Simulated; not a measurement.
## Preparing GaBO3 (R-3c) as a host crystal

Aim: the runs on the perfect crystal GaBO3 (R-3c) that a defect calculation needs first.

Program: an electronic-structure code. Level of theory: plane-wave PAW DFT, PBEsol; relaxation of the defect-free supercell from random displacements, a test of the host's stability. Results are calculated unless marked as measured.

## Step 1: The starting structure

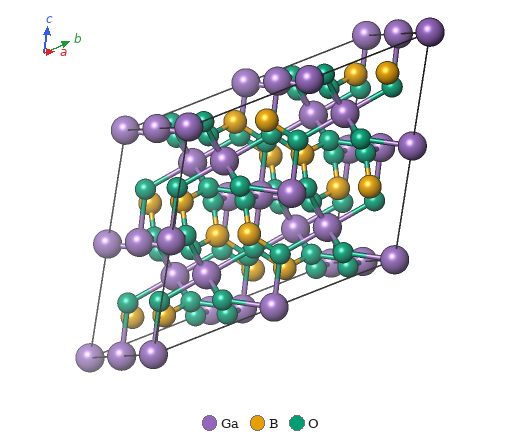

The cell as given, slightly off an axis (gallium purple, boron orange, oxygen teal). Bonds to atoms that aren't drawn are left out. Some periodic images of atoms are drawn too.

The cell holds 80 atoms: 16 Ga, 16 B and 48 O. Cell: a = 10.832 Å, b = 10.832 Å, c = 10.832 Å, α = 50.1°, β = 50.1°, γ = 50.1°.

## Step 2: Defect free supercell relaxed from displaced atoms

The input displaces the atoms at random before the relaxation, so that it can leave a symmetric saddle if there is one.

Input file pristine.rattled/input.yaml:

```yaml
crystal:
  lattice:
    - [4.584904614, 2.6470959131, 9.4498453324]
    - [-4.584904614, 2.6470959131, 9.4498453324]
    - [0.0, -5.2941918261, 9.4498453324]
  atoms:
    - { symbol: Ga, position: [0.25, 0.25, 0.25] }
    - { symbol: Ga, position: [0.0, 0.0, 0.0] }
    - { symbol: B, position: [0.125, 0.125, 0.125] }
    - { symbol: B, position: [0.375, 0.375, 0.375] }
    - { symbol: O, position: [0.474461536, 0.275538464, 0.125] }
    - { symbol: O, position: [0.125, 0.474461536, 0.275538464] }
    - { symbol: O, position: [0.275538464, 0.125, 0.474461536] }
    - { symbol: O, position: [0.375, 0.025538464, 0.224461536] }
    - { symbol: O, position: [0.224461536, 0.375, 0.025538464] }
    - { symbol: O, position: [0.025538464, 0.224461536, 0.375] }
    - { symbol: Ga, position: [0.25, 0.25, 0.75] }
    - { symbol: Ga, position: [0.0, 0.0, 0.5] }
    - { symbol: B, position: [0.125, 0.125, 0.625] }
    - { symbol: B, position: [0.375, 0.375, 0.875] }
    - { symbol: O, position: [0.474461536, 0.275538464, 0.625] }
    - { symbol: O, position: [0.125, 0.474461536, 0.775538464] }
    - { symbol: O, position: [0.275538464, 0.125, 0.974461536] }
    - { symbol: O, position: [0.375, 0.025538464, 0.724461536] }
    - { symbol: O, position: [0.224461536, 0.375, 0.525538464] }
    - { symbol: O, position: [0.025538464, 0.224461536, 0.875] }
    - { symbol: Ga, position: [0.25, 0.75, 0.25] }
    - { symbol: Ga, position: [0.0, 0.5, 0.0] }
    - { symbol: B, position: [0.125, 0.625, 0.125] }
    - { symbol: B, position: [0.375, 0.875, 0.375] }
    - { symbol: O, position: [0.474461536, 0.775538464, 0.125] }
    - { symbol: O, position: [0.125, 0.974461536, 0.275538464] }
    - { symbol: O, position: [0.275538464, 0.625, 0.474461536] }
    - { symbol: O, position: [0.375, 0.525538464, 0.224461536] }
    - { symbol: O, position: [0.224461536, 0.875, 0.025538464] }
    - { symbol: O, position: [0.025538464, 0.724461536, 0.375] }
    - { symbol: Ga, position: [0.25, 0.75, 0.75] }
    - { symbol: Ga, position: [0.0, 0.5, 0.5] }
    - { symbol: B, position: [0.125, 0.625, 0.625] }
    - { symbol: B, position: [0.375, 0.875, 0.875] }
    - { symbol: O, position: [0.474461536, 0.775538464, 0.625] }
    - { symbol: O, position: [0.125, 0.974461536, 0.775538464] }
    - { symbol: O, position: [0.275538464, 0.625, 0.974461536] }
    - { symbol: O, position: [0.375, 0.525538464, 0.724461536] }
    - { symbol: O, position: [0.224461536, 0.875, 0.525538464] }
    - { symbol: O, position: [0.025538464, 0.724461536, 0.875] }
    - { symbol: Ga, position: [0.75, 0.25, 0.25] }
    - { symbol: Ga, position: [0.5, 0.0, 0.0] }
    - { symbol: B, position: [0.625, 0.125, 0.125] }
    - { symbol: B, position: [0.875, 0.375, 0.375] }
    - { symbol: O, position: [0.974461536, 0.275538464, 0.125] }
    - { symbol: O, position: [0.625, 0.474461536, 0.275538464] }
    - { symbol: O, position: [0.775538464, 0.125, 0.474461536] }
    - { symbol: O, position: [0.875, 0.025538464, 0.224461536] }
    - { symbol: O, position: [0.724461536, 0.375, 0.025538464] }
    - { symbol: O, position: [0.525538464, 0.224461536, 0.375] }
    - { symbol: Ga, position: [0.75, 0.25, 0.75] }
    - { symbol: Ga, position: [0.5, 0.0, 0.5] }
    - { symbol: B, position: [0.625, 0.125, 0.625] }
    - { symbol: B, position: [0.875, 0.375, 0.875] }
    - { symbol: O, position: [0.974461536, 0.275538464, 0.625] }
    - { symbol: O, position: [0.625, 0.474461536, 0.775538464] }
    - { symbol: O, position: [0.775538464, 0.125, 0.974461536] }
    - { symbol: O, position: [0.875, 0.025538464, 0.724461536] }
    - { symbol: O, position: [0.724461536, 0.375, 0.525538464] }
    - { symbol: O, position: [0.525538464, 0.224461536, 0.875] }
    - { symbol: Ga, position: [0.75, 0.75, 0.25] }
    - { symbol: Ga, position: [0.5, 0.5, 0.0] }
    - { symbol: B, position: [0.625, 0.625, 0.125] }
    - { symbol: B, position: [0.875, 0.875, 0.375] }
    - { symbol: O, position: [0.974461536, 0.775538464, 0.125] }
    - { symbol: O, position: [0.625, 0.974461536, 0.275538464] }
    - { symbol: O, position: [0.775538464, 0.625, 0.474461536] }
    - { symbol: O, position: [0.875, 0.525538464, 0.224461536] }
    - { symbol: O, position: [0.724461536, 0.875, 0.025538464] }
    - { symbol: O, position: [0.525538464, 0.724461536, 0.375] }
    - { symbol: Ga, position: [0.75, 0.75, 0.75] }
    - { symbol: Ga, position: [0.5, 0.5, 0.5] }
    - { symbol: B, position: [0.625, 0.625, 0.625] }
    - { symbol: B, position: [0.875, 0.875, 0.875] }
    - { symbol: O, position: [0.974461536, 0.775538464, 0.625] }
    - { symbol: O, position: [0.625, 0.974461536, 0.775538464] }
    - { symbol: O, position: [0.775538464, 0.625, 0.974461536] }
    - { symbol: O, position: [0.875, 0.525538464, 0.724461536] }
    - { symbol: O, position: [0.724461536, 0.875, 0.525538464] }
    - { symbol: O, position: [0.525538464, 0.724461536, 0.875] }
basis:
  ecutwfc: 420
  xc_grid: 2
hamiltonian:
  xc: pbesol
kpoints:
  mp_grid: { grid: [1, 1, 1] }
scf:
  occupations: { method: fermi_dirac, width: 0.01 }
  max_iter: 80
output:
  forces: true
relax:
  f_tol: 0.01
  max_steps: 120
  random_displacement: { amplitude: 0.08, seed: 3189 }
checkpoint:
  write: "../pristine.rattled.run"
  compress: false
  write_wavefunctions: false
  write_every: 100000
```

Run with:

```
$ dft run input.yaml --threads 4 --pin off --max-ram 7536MiB --backend cpu --events-out ev --progress --plain --runs-dir out
```

Numbers of over 12 decimals in the logs are rounded to 6 here.

Output:

```text
[... repeated set-up lines and file paths are left out, and long positions are rounded to six places ...]
Engine: dft, aarch64-unknown-linux-gnu
Pseudopotentials: kind: paw
Pseudopotential: Ga, paw, valence charge 13, recommended cutoff 420 eV (normal), Ga.paw
Pseudopotential: B, paw, valence charge 3, recommended cutoff 420 eV (normal), B.paw
Pseudopotential: O, paw, valence charge 6, recommended cutoff 420 eV (normal), O.paw
Functional definition: PBEsol
  exchange = pbesol_x
  correlation = pbesol_c
Crystal: 80 atoms, lattice volume = 688.139 Å³
Basis set: ecut = 420 eV, 13447 PW (Γ), exchange–correlation on 150×150×150 points (8 copies of the dense FFT grid, shifted against one another)
Bands: 352, of which v1, the nominal top of the filled ones, is band 272 counted from 1 (271 counted from 0)
Symmetry: 1 space group operations
k-points: 1
Non-local potential: Ga, projectors of the file, l = 0: 2, l = 1: 2, l = 2: 3, l = 3: 1
Non-local potential: B, projectors of the file, l = 0: 2, l = 1: 2, l = 2: 1
Non-local potential: O, projectors of the file, l = 0: 2, l = 1: 2, l = 2: 1
PAW form: soft (Blöchl's): semilocal exchange-correlation on the pseudo side does not see the compensation charge
PAW frozen core: Ga, regenerated for the run's functional, and the local potential with it (the file was generated under x = pbe(κ = 0.804, μ = 0.219515), c = pbe(β = 0.066725))
PAW frozen core: B, regenerated for the run's functional, and the local potential with it (the file was generated under x = pbe(κ = 0.804, μ = 0.219515), c = pbe(β = 0.066725))
PAW frozen core: O, regenerated for the run's functional, and the local potential with it (the file was generated under x = pbe(κ = 0.804, μ = 0.219515), c = pbe(β = 0.066725))
PAW one-centre angular grid: Ga, 590 points (default); XC on 64 Gauss nodes
PAW one-centre angular grid: B, 110 points (default); XC on 64 Gauss nodes
PAW one-centre angular grid: O, 110 points (default); XC on 64 Gauss nodes
Initial density: superposition of atomic densities (neutral atoms: chi_scale 0, normalization atom), corrected by the library's trained network
Initial wavefunctions: pseudopotential atomic-orbital guess
Functional: x = pbesol(κ = 0.804, μ = 0.123457), c = pbesol(β = 0.046)
SCF iter   1: F=—  HF=-89301.347244 eV  |F-HF|=—  |Δ(HF+E_count)|=         —  Δρ=1.46e-2  dr2=1.06e0  ethr=1.77e-3  ⟨swp⟩=6.0  Hψ=1366  notcnv=0  defer=23
preconditioner: auto → Resta (q_TF=auto, 2.623 Å⁻¹)  ε∞=4.3  [insulator: Δε(μ)=3.563 eV  Ē_g=18.068 eV  σ=0.010 eV  W_gap=1.00  n_scr=210 (ndim 8)  ℏωp=33.0 eV  f_vac=0.000  D(μ)=0.00/eV (n_scr^D=0)  ε∞_Penn≈4.3]
SCF iter   2: F=—  HF=-89301.038618 eV  |F-HF|=—  |Δ(HF+E_count)|=   3.09e-1  Δρ=2.27e-3  dr2=3.06e-2  ethr=1.96e-4  ⟨swp⟩=2.0  Hψ=543  notcnv=0  defer=72
SCF iter   3: F=—  HF=-89301.037138 eV  |F-HF|=—  |Δ(HF+E_count)|=   1.48e-3  Δρ=1.11e-3  dr2=6.97e-3  ethr=5.62e-6  ⟨swp⟩=3.0  Hψ=560  notcnv=0  defer=72
SCF iter   4: F=—  HF=-89301.037674 eV  |F-HF|=—  |Δ(HF+E_count)|=   5.36e-4  Δρ=3.60e-4  dr2=6.05e-4  ethr=1.28e-6  ⟨swp⟩=2.0  Hψ=512  notcnv=0  defer=72
SCF iter   5: F=—  HF=-89301.038462 eV  |F-HF|=—  |Δ(HF+E_count)|=   7.87e-4  Δρ=1.17e-4  dr2=6.38e-5  ethr=1.11e-7  ⟨swp⟩=2.0  Hψ=508  notcnv=0  defer=72
SCF iter   6: F=—  HF=-89301.038501 eV  |F-HF|=—  |Δ(HF+E_count)|=   3.99e-5  Δρ=2.92e-5  dr2=4.12e-6  ethr=1.17e-8  ⟨swp⟩=2.0  Hψ=552  notcnv=0  defer=72
SCF iter   7: F=-89301.038502 eV  HF=-89301.038502 eV  |F-HF|=5.65e-7  |Δ(HF+E_count)|=   7.64e-7  Δρ=1.32e-5  dr2=7.87e-7  ethr=4.60e-10  ⟨swp⟩=4.0  Hψ=1031  notcnv=0
SCF 1 converged in 7 iterations: F = -89301.038502 eV  dr2 = 7.87e-7
  greatest PAW one-centre occupation: 0.998 electrons in one spin orbital (limit 2), on the Ga atom at site 30 (counted from 0), in its partial waves of l = 2
relax step   1: F+E_penalty+E_count = -89301.03850160 eV  Δ(F+E_penalty+E_count) = +0.000e0 eV  max|allowed force component| = 5.029e0 eV/Å  Δτ_max = 0.0000 Å  (7 SCF iters, dr2 threshold 2.50e-6 eV, accepted)
[...]
relax step   2: F+E_penalty+E_count = -89304.85190640 eV  Δ(F+E_penalty+E_count) = -3.813e0 eV  max|allowed force component| = 2.774e0 eV/Å  Δτ_max = 0.1104 Å  (6 SCF iters, dr2 threshold 1.00e-4 eV, accepted)
relax step   3: F+E_penalty+E_count = -89306.64608438 eV  Δ(F+E_penalty+E_count) = -1.794e0 eV  max|allowed force component| = 6.346e-2 eV/Å  Δτ_max = 0.0798 Å  (6 SCF iters, dr2 threshold 1.00e-4 eV, accepted)
relax step   4: F+E_penalty+E_count = -89306.64884039 eV  Δ(F+E_penalty+E_count) = -2.756e-3 eV  max|allowed force component| = 1.680e-3 eV/Å  Δτ_max = 0.0064 Å  (6 SCF iters, dr2 threshold 2.52e-7 eV, accepted)
[...]
relax step   5: F+E_penalty+E_count = -89306.64884043 eV  Δ(F+E_penalty+E_count) = -3.935e-8 eV  max|allowed force component| = 1.688e-3 eV/Å  Δτ_max = 0.0000 Å  (2 SCF iters, accepted)
SCF converged after 2 iterations
Free energy (F): -89306.648840 eV
Harris-Foulkes:  -89306.648840 eV  (|F-HF|=2.33e-10)
Internal energy: -89306.648840 eV  (E = F + TS)
E sigma→0 (E₀):  -89306.648840 eV
Fermi energy:    9.708775 eV
--- Per-component energies (eV) ---
  E_band       = -566.602497
  E_kinetic    = 11108.417120
  E_local      = -44239.633040  (includes V_loc(G=0)·N_el)
[...]
E_smearing   = -0.000000  (= −TS)
  E_closure    = 0.000000  (closes the sum)
  Σ components = -89306.648840   (vs F -89306.648840, Δ=0.00e0)
--- Forces (eV/Å), atoms counted from 1 ---
  atom   1  Ga     0.00019920     0.00002227     0.00016732
  atom   2  Ga    -0.00016441     0.00059585    -0.00000227
  atom   3  B      0.00065418    -0.00040847     0.00091588
  atom   4  B     -0.00057746    -0.00022398    -0.00015022
  atom   5  O     -0.00037302    -0.00019409    -0.00119679
  atom   6  O      0.00016317    -0.00080906    -0.00089137
  atom   7  O     -0.00047637    -0.00004444    -0.00047840
  atom   8  O      0.00001818    -0.00015276    -0.00004148
  atom   9  O     -0.00120114    -0.00118121    -0.00019352
  atom  10  O     -0.00017816    -0.00064493     0.00004487
  atom  11  Ga    -0.00011501     0.00104267     0.00031807
  atom  12  Ga     0.00062545     0.00105741     0.00026576
  atom  13  B     -0.00025928    -0.00060571    -0.00074747
  atom  14  B      0.00054113     0.00127201     0.00069008
  atom  15  O     -0.00009051     0.00057196    -0.00000435
  atom  16  O      0.00020106    -0.00002246     0.00016878
  atom  17  O      0.00009824     0.00040748    -0.00044890
  atom  18  O     -0.00050524     0.00018855    -0.00046116
  atom  19  O     -0.00014543    -0.00028275    -0.00018623
  atom  20  O      0.00154393    -0.00030498     0.00046603
  atom  21  Ga    -0.00031963    -0.00046645     0.00007513
  atom  22  Ga    -0.00012611     0.00006759     0.00040050
  atom  23  B      0.00038317    -0.00021197    -0.00065384
  atom  24  B     -0.00046230    -0.00028304     0.00041766
[...]
atom  73  B      0.00011514    -0.00003296    -0.00069509
  atom  74  B      0.00048611    -0.00032283     0.00028208
  atom  75  O      0.00059957     0.00010154    -0.00038011
  atom  76  O      0.00110711    -0.00022540    -0.00017342
  atom  77  O      0.00022808    -0.00026345    -0.00071262
  atom  78  O      0.00029079     0.00010461    -0.00010282
  atom  79  O     -0.00039568    -0.00068692    -0.00052148
  atom  80  O      0.00040289    -0.00080240     0.00028930
  max |Σ_I F_I| component: 2.03e-5 eV/Å
--- Relaxed structure (5 steps of the walk, 5 accepted, 0 SCFs on fresh bases) ---
  F+E_penalty+E_count = -89306.64884043 eV   max|allowed force component| = 1.688e-3 eV/Å
  atoms:
    - { symbol: Ga, position: [0.250571, 0.249718, 0.249309] }
    - { symbol: Ga, position: [0.000567, -0.000297, -0.000680] }
    - { symbol: B, position: [0.125540, 0.124718, 0.124324] }
    - { symbol: B, position: [0.375569, 0.374712, 0.374319] }
    - { symbol: O, position: [0.474957, 0.275335, 0.124316] }
    - { symbol: O, position: [0.125594, 0.474091, 0.274930] }
    - { symbol: O, position: [0.276218, 0.124711, 0.473682] }
    - { symbol: O, position: [0.375564, 0.025345, 0.223685] }
    - { symbol: O, position: [0.224948, 0.374713, 0.024932] }
    - { symbol: O, position: [0.026200, 0.224092, 0.374295] }
    - { symbol: Ga, position: [0.250554, 0.249703, 0.749332] }
    - { symbol: Ga, position: [0.000551, -0.000285, 0.499326] }
    - { symbol: B, position: [0.125591, 0.124712, 0.624306] }
    - { symbol: B, position: [0.375566, 0.374714, 0.874306] }
    - { symbol: O, position: [0.474926, 0.275344, 0.624324] }
    - { symbol: O, position: [0.125552, 0.474088, 0.774947] }
    - { symbol: O, position: [0.276170, 0.124721, 0.973703] }
    - { symbol: O, position: [0.375578, 0.025335, 0.723692] }
    - { symbol: O, position: [0.224943, 0.374717, 0.524943] }
    - { symbol: O, position: [0.026182, 0.224091, 0.874304] }
    - { symbol: Ga, position: [0.250568, 0.749712, 0.249312] }
    - { symbol: Ga, position: [0.000561, 0.499715, -0.000686] }
    - { symbol: B, position: [0.125580, 0.624718, 0.124308] }
    - { symbol: B, position: [0.375559, 0.874719, 0.374313] }
    - { symbol: O, position: [0.474931, 0.775347, 0.124308] }
    - { symbol: O, position: [0.125547, 0.974089, 0.274948] }
    - { symbol: O, position: [0.276175, 0.624723, 0.473696] }
    - { symbol: O, position: [0.375579, 0.525334, 0.223692] }
    - { symbol: O, position: [0.224946, 0.874713, 0.024938] }
    - { symbol: O, position: [0.026195, 0.724090, 0.374312] }
    - { symbol: Ga, position: [0.250572, 0.749709, 0.749312] }
    - { symbol: Ga, position: [0.000574, 0.499719, 0.499310] }
    - { symbol: B, position: [0.125553, 0.624714, 0.624322] }
    - { symbol: B, position: [0.375569, 0.874712, 0.874317] }
    - { symbol: O, position: [0.474956, 0.775332, 0.624303] }
    - { symbol: O, position: [0.125582, 0.974087, 0.774935] }
    - { symbol: O, position: [0.276201, 0.624717, 0.973676] }
    - { symbol: O, position: [0.375567, 0.525344, 0.723681] }
    - { symbol: O, position: [0.224934, 0.874733, 0.524941] }
    - { symbol: O, position: [0.026187, 0.724091, 0.874320] }
    - { symbol: Ga, position: [0.750553, 0.249709, 0.249316] }
    - { symbol: Ga, position: [0.500553, -0.000285, -0.000679] }
    - { symbol: B, position: [0.625578, 0.124705, 0.124311] }
    - { symbol: B, position: [0.875569, 0.374712, 0.374304] }
[...]
- { symbol: Ga, position: [0.750581, 0.249704, 0.749305] }
    - { symbol: Ga, position: [0.500580, -0.000298, 0.499315] }
    - { symbol: B, position: [0.625560, 0.124725, 0.624317] }
    - { symbol: B, position: [0.875561, 0.374714, 0.874306] }
[...]
- { symbol: Ga, position: [0.750562, 0.749711, 0.249315] }
    - { symbol: Ga, position: [0.500573, 0.499707, -0.000692] }
    - { symbol: B, position: [0.625554, 0.624724, 0.124307] }
    - { symbol: B, position: [0.875571, 0.874710, 0.374323] }
[...]
- { symbol: O, position: [0.724933, 0.874719, 0.024942] }
    - { symbol: O, position: [0.526180, 0.724092, 0.374312] }
    - { symbol: Ga, position: [0.750549, 0.749722, 0.749319] }
    - { symbol: Ga, position: [0.500554, 0.499713, 0.499309] }
    - { symbol: B, position: [0.625583, 0.624711, 0.624304] }
    - { symbol: B, position: [0.875561, 0.874714, 0.874319] }
    - { symbol: O, position: [0.974927, 0.775344, 0.624328] }
    - { symbol: O, position: [0.625552, 0.974103, 0.774944] }
    - { symbol: O, position: [0.776182, 0.624732, 0.973685] }
    - { symbol: O, position: [0.875559, 0.525345, 0.723686] }
    - { symbol: O, position: [0.724947, 0.874719, 0.524944] }
    - { symbol: O, position: [0.526194, 0.724087, 0.874304] }
```

Elapsed: 60 s, on 4 threads of Arm Neoverse N1, shared host; peak memory 1.1 GiB.

Step by step:

| step | energy less that of the first step (eV) | largest force component (eV/Å) |
| --- | --- | --- |
| 1 | 0.0000 | 5.0289 |
| 2 | -3.8134 | 2.7742 |
| 3 | -5.6076 | 0.0635 |
| 4 | -5.6103 | 0.0017 |
| 5 | -5.6103 | 0.0017 |

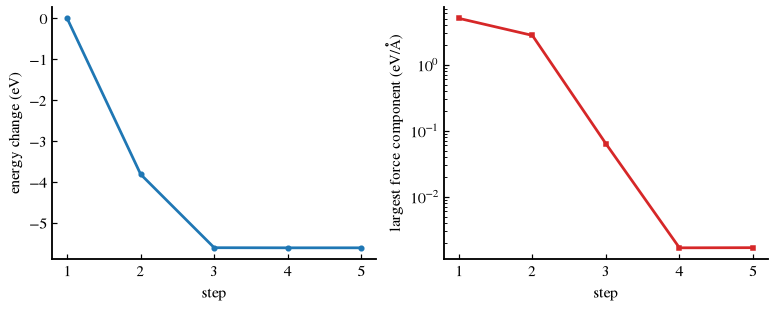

Energy and largest force along the relaxation.

The relaxation ends 70 meV an atom lower than the displaced start, with a largest force component of 0.0017 eV/Å.

## Step 3: What came out

| Property | Result |
| --- | --- |
| symmetric supercell less the displaced and relaxed one | 0.000 eV |

What this shows: The energy fell by 5.610 eV from the randomly displaced start; the atoms end within 0.005 Å of the sites as typed, once the mean shift is taken out. The displaced cell ends within 0.01 eV of the symmetric one, so no lower structure shows in this supercell. All at zero temperature.

[Logs are printed without paths, hosts, clocks, repeated set-up lines and the standing remarks that a program may print on its own settings, such as how far it seeks lower states.]

[Hosts, paths, dates, database ids (printed as entryN), source tags and the programs' standing remarks are cut or masked in the printed files.]

[Runs of the host that timed out are not shown.]

[For some hosts the program warned that the k-mesh of the response run may be too coarse for force constants and the static dielectric constant; such warnings are not always shown.]
